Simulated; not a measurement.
# Foreign atoms in SrO: formation energies and levels

Foreign atoms in SrO (Fm3̄m): C on an O site (C_O); Br on an O site (Br_O); P on an O site (P_O); I on an O site (I_O); Sb on an O site (Sb_O); Te on an O site (Te_O). All were run with r²SCAN. Each line is the lowest formation energy of one defect, its slope the charge, its dots the transition levels. Chemical potentials are those of the pure elements.

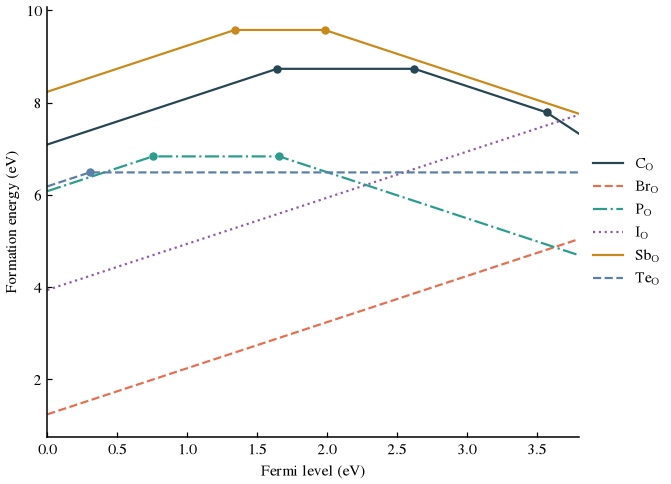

Br_O and I_O are donors for every position of the Fermi level in the gap. Te_O is a donor with its level in the gap, 3.50 eV below the conduction edge. C_O, P_O and Sb_O can act either way, depending on the Fermi level.

| defect | charge states | transition levels above the valence edge (eV) |
| --- | --- | --- |
| C_O | +1 to −2 | +1/0 at 1.64, 0/−1 at 2.62 and −1/−2 at 3.57 |
| Br_O | +1 to 0 | none, +1 throughout |
| P_O | +1 to −1 | +1/0 at 0.75 and 0/−1 at 1.66 |
| I_O | +1 to 0 | none, +1 throughout |
| Sb_O | +1 to −1 | +1/0 at 1.34 and 0/−1 at 1.98 |
| Te_O | +1 to 0 | +1/0 at 0.30 |

Charged states carry finite-size corrections of up to 0.52 eV. The gap is 3.80 eV in r²SCAN, as a rule still less than the measured one. Compounds of the foreign elements can set lower chemical potentials, which raises each defect's energy by an amount of its own and leaves its levels alone; so compare slopes and levels rather than heights.

Unless a measurement is named, the values are calculated.

Measured cost of this study's runs, whether or not they are used above, on shared hosts:

| run | level | formula | atoms | charge | k-mesh | cutoff | hardware | runs | wall time |
| --- | --- | --- | --- | --- | --- | --- | --- | --- | --- |
| relaxation of atoms | r2SCAN | Sr27CO26 | 54 | -2 to 0 | 1×1×1 | 500 eV | 4 threads of Intel Xeon Platinum 8223CL at 3.00GHz (Skylake/Cascade Lake) | 2 | 96 s to 2.4 min each |
| relaxation of atoms | r2SCAN, spin-polarised | Sr27CO26 | 54 | -1 to +1 | 1×1×1 | 500 eV | 4 threads of Intel Xeon Platinum 8223CL at 3.00GHz (Skylake/Cascade Lake) | 4 | 2.6 to 6.6 min each |
| SCF | r2SCAN | SrO | 54 | 0 | 1×1×1 to 2×2×2 | 500 eV | 4 threads of Intel Xeon Platinum 8223CL at 3.00GHz (Skylake/Cascade Lake) | 2 | 14 to 23 s each |
| SCF and bands | r2SCAN | SrO | 2 | 0 | 9×9×9 | 500 eV | 4 threads of Intel Xeon Platinum 8223CL at 3.00GHz (Skylake/Cascade Lake) | 2 | 1.4 s each |
| SCF, from a saved state | r2SCAN | Sr27CO26 | 54 | -2 to 0 | 2×2×2 | 500 eV | 4 threads of Intel Xeon Platinum 8223CL at 3.00GHz (Skylake/Cascade Lake) | 6 | 78 s to 2 min each |
| SCF and fields at the nuclei, from a saved state | r2SCAN, spin-polarised | Sr27CO26 | 54 | -1 to +1 | 2×2×2 | 500 eV | 4 threads of Intel Xeon Platinum 8223CL at 3.00GHz (Skylake/Cascade Lake) | 4 | 2.9 to 5.4 min each |
| place-levels (post-processing) | r2SCAN | Sr27CO26 | 54 | 0 | – | – | 4 threads of Intel Xeon Platinum 8223CL at 3.00GHz (Skylake/Cascade Lake) | 1 | 0.88 s |
| relaxation of atoms | r2SCAN | Sr27BrO26; Sr27SbO26 | 54 | -1 to +1 | 1×1×1 | 500 eV | 4 threads of Arm Neoverse V2 | 4 | 99 s to 2.9 min each |
| relaxation of atoms | r2SCAN, spin-polarised | Sr27BrO26; Sr27SbO26 | 54 | -1 to +1 | 1×1×1 | 500 eV | 4 threads of Arm Neoverse V2 | 4 | 4.6 to 13 min each |
| SCF | r2SCAN | SrO | various | 0 | 1×1×1 to 2×2×2 | 500 eV | 4 threads of Arm Neoverse V2 | 4 | 17 to 31 s each |
| SCF and bands | r2SCAN | SrO | 2 | 0 | 9×9×9 | 500 eV | 4 threads of Arm Neoverse V2 | 4 | 1.3 to 1.4 s each |
| SCF, from a saved state | r2SCAN | Sr27BrO26; Sr27SbO26 | 54 | -1 to +1 | 2×2×2 | 500 eV | 4 threads of Arm Neoverse V2 | 4 | 81 s to 2.4 min each |
| SCF, from a saved state | r2SCAN, spin-polarised | Sr27BrO26; Sr27SbO26 | 54 | 0 | 2×2×2 | 500 eV | 4 threads of Arm Neoverse V2 | 6 | 4.3 to 12 min each |
| SCF and fields at the nuclei, from a saved state | r2SCAN, spin-polarised | Sr27BrO26; Sr27SbO26 | 54 | -1 to +1 | 2×2×2 | 500 eV | 4 threads of Arm Neoverse V2 | 4 | 4.7 to 8.3 min each |
| place-levels (post-processing) | r2SCAN | Sr27BrO26; Sr27SbO26 | 54 | 0 | – | – | 4 threads of Arm Neoverse V2 | 2 | 0.44 to 0.48 s each |
| relaxation of atoms | r2SCAN | Sr27PO26 | 54 | -1 to +1 | 1×1×1 | 500 eV | 4 threads of Intel Xeon Platinum 8175M at 2.50GHz (Skylake/Cascade Lake) | 2 | 2.5 to 3.6 min each |
| relaxation of atoms | r2SCAN, spin-polarised | Sr27PO26 | 54 | 0 to +1 | 1×1×1 | 500 eV | 4 threads of Intel Xeon Platinum 8175M at 2.50GHz (Skylake/Cascade Lake) | 2 | 9.6 to 15 min each |
| SCF | r2SCAN | SrO | various | 0 | 1×1×1 to 2×2×2 | 500 eV | 4 threads of Intel Xeon Platinum 8175M at 2.50GHz (Skylake/Cascade Lake) | 2 | 24 to 37 s each |
| SCF and bands | r2SCAN | SrO | 2 | 0 | 9×9×9 | 500 eV | 4 threads of Intel Xeon Platinum 8175M at 2.50GHz (Skylake/Cascade Lake) | 2 | 1.8 to 2.1 s each |
| SCF, from a saved state | r2SCAN | Sr27PO26 | 54 | -1 to +1 | 2×2×2 | 500 eV | 4 threads of Intel Xeon Platinum 8175M at 2.50GHz (Skylake/Cascade Lake) | 2 | 2.4 to 2.9 min each |
| SCF, from a saved state | r2SCAN, spin-polarised | Sr27PO26 | 54 | 0 | 2×2×2 | 500 eV | 4 threads of Intel Xeon Platinum 8175M at 2.50GHz (Skylake/Cascade Lake) | 3 | 8.4 to 75 min each |
| SCF and fields at the nuclei, from a saved state | r2SCAN, spin-polarised | Sr27PO26 | 54 | 0 to +1 | 2×2×2 | 500 eV | 4 threads of Intel Xeon Platinum 8175M at 2.50GHz (Skylake/Cascade Lake) | 2 | 7.5 to 7.7 min each |
| place-levels (post-processing) | r2SCAN | Sr27PO26 | 54 | 0 | – | – | 4 threads of Intel Xeon Platinum 8175M at 2.50GHz (Skylake/Cascade Lake) | 1 | 0.82 s |
| relaxation of atoms | r2SCAN | Sr27IO26 | 54 | -1 to +1 | 1×1×1 | 500 eV | 4 threads of Intel Xeon 6975P-C (Granite Rapids) | 2 | 58 s to 1.7 min each |
| relaxation of atoms | r2SCAN, spin-polarised | Sr27IO26 | 54 | -1 to 0 | 1×1×1 | 500 eV | 4 threads of Intel Xeon 6975P-C (Granite Rapids) | 2 | 2.2 to 5.1 min each |
| SCF | r2SCAN | SrO | 54 | 0 | 1×1×1 to 2×2×2 | 500 eV | 4 threads of Intel Xeon 6975P-C (Granite Rapids) | 2 | 8.4 to 14 s each |
| SCF and bands | r2SCAN | SrO | 2 | 0 | 9×9×9 | 500 eV | 4 threads of Intel Xeon 6975P-C (Granite Rapids) | 2 | 0.8 to 0.81 s each |
| SCF, from a saved state | r2SCAN | Sr27IO26 | 54 | -1 to +1 | 2×2×2 | 500 eV | 4 threads of Intel Xeon 6975P-C (Granite Rapids) | 2 | 49 to 56 s each |
| SCF, from a saved state | r2SCAN, spin-polarised | Sr27IO26 | 54 | 0 | 2×2×2 | 500 eV | 4 threads of Intel Xeon 6975P-C (Granite Rapids) | 3 | 2 to 2.7 min each |
| SCF and fields at the nuclei, from a saved state | r2SCAN, spin-polarised | Sr27IO26 | 54 | -1 to 0 | 2×2×2 | 500 eV | 4 threads of Intel Xeon 6975P-C (Granite Rapids) | 2 | 2 min each |
| place-levels (post-processing) | r2SCAN | Sr27IO26 | 54 | 0 | – | – | 4 threads of Intel Xeon 6975P-C (Granite Rapids) | 1 | 0.38 s |
| relaxation of atoms | r2SCAN, spin-polarised | Sr27TeO26 | 54 | -1 to +1 | 1×1×1 | 500 eV | 4 threads of Arm Neoverse V1 | 2 | 5.7 to 9.3 min each |
| relaxation of atoms | r2SCAN | Sr27TeO26 | 54 | 0 | 1×1×1 | 500 eV | 4 threads of Arm Neoverse V1 | 1 | 2.1 min |
| SCF | r2SCAN | SrO | various | 0 | 1×1×1 to 2×2×2 | 500 eV | 4 threads of Arm Neoverse V1 | 2 | 20 to 36 s each |
| SCF and bands | r2SCAN | SrO | 2 | 0 | 9×9×9 | 500 eV | 4 threads of Arm Neoverse V1 | 2 | 1.5 s each |
| SCF and fields at the nuclei, from a saved state | r2SCAN, spin-polarised | Sr27TeO26 | 54 | -1 to +1 | 2×2×2 | 500 eV | 4 threads of Arm Neoverse V1 | 2 | 6.5 to 8 min each |
| SCF, from a saved state | r2SCAN | Sr27TeO26 | 54 | 0 | 2×2×2 | 500 eV | 4 threads of Arm Neoverse V1 | 3 | 2.2 to 2.4 min each |
| place-levels (post-processing) | r2SCAN | Sr27TeO26 | 54 | 0 | – | – | 4 threads of Arm Neoverse V1 | 1 | 0.42 s |

Each time is that of one step. Some steps read the files of earlier runs, which need not all be listed here.
